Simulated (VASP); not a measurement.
# Density of states of TiSi₂

TiSi₂ in the orthorhombic space group Cmcm, with a = 3.544 Å, b = 13.561 Å and c = 3.580 Å. Calculated in VASP with the PBE functional (a plane-wave cutoff of 450 eV and 14 × 14 × 13 k-points). The cell was relaxed with PBE. Zero is the Fermi level.

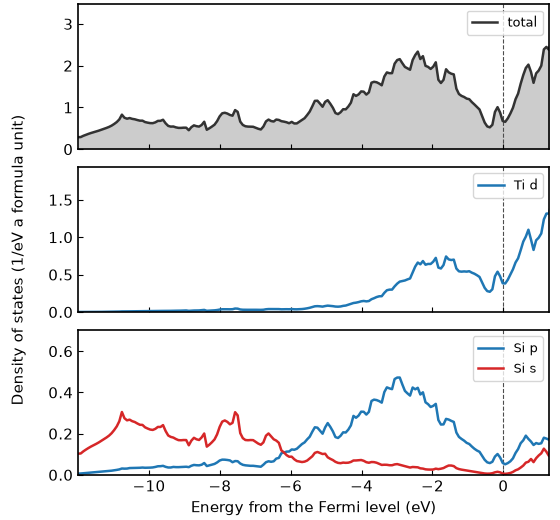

The density of states at the Fermi level is 0.65 per eV and formula unit; within 0.3 eV of it the states are mostly Ti d (about 55 %). By $\gamma = \pi^2 k_B^2 N(E_F)/3$ this means an electronic heat capacity of 1.5 mJ/(mol K²) times the temperature, before electron–phonon coupling raises it. The curves by orbital and the shares of the total count only what lies inside spheres round the atoms; the rest lies between them. Whether TiSi₂ takes this structure at room conditions isn't tested here.

Cost of the run (VASP, SCF and DOS, PBE, TiSi2, 6 atoms, k-mesh 14×14×13, cutoff 450 eV): 4.1 min of wall time on 2 MPI ranks of Intel Xeon 6975P-C (Granite Rapids), shared host.
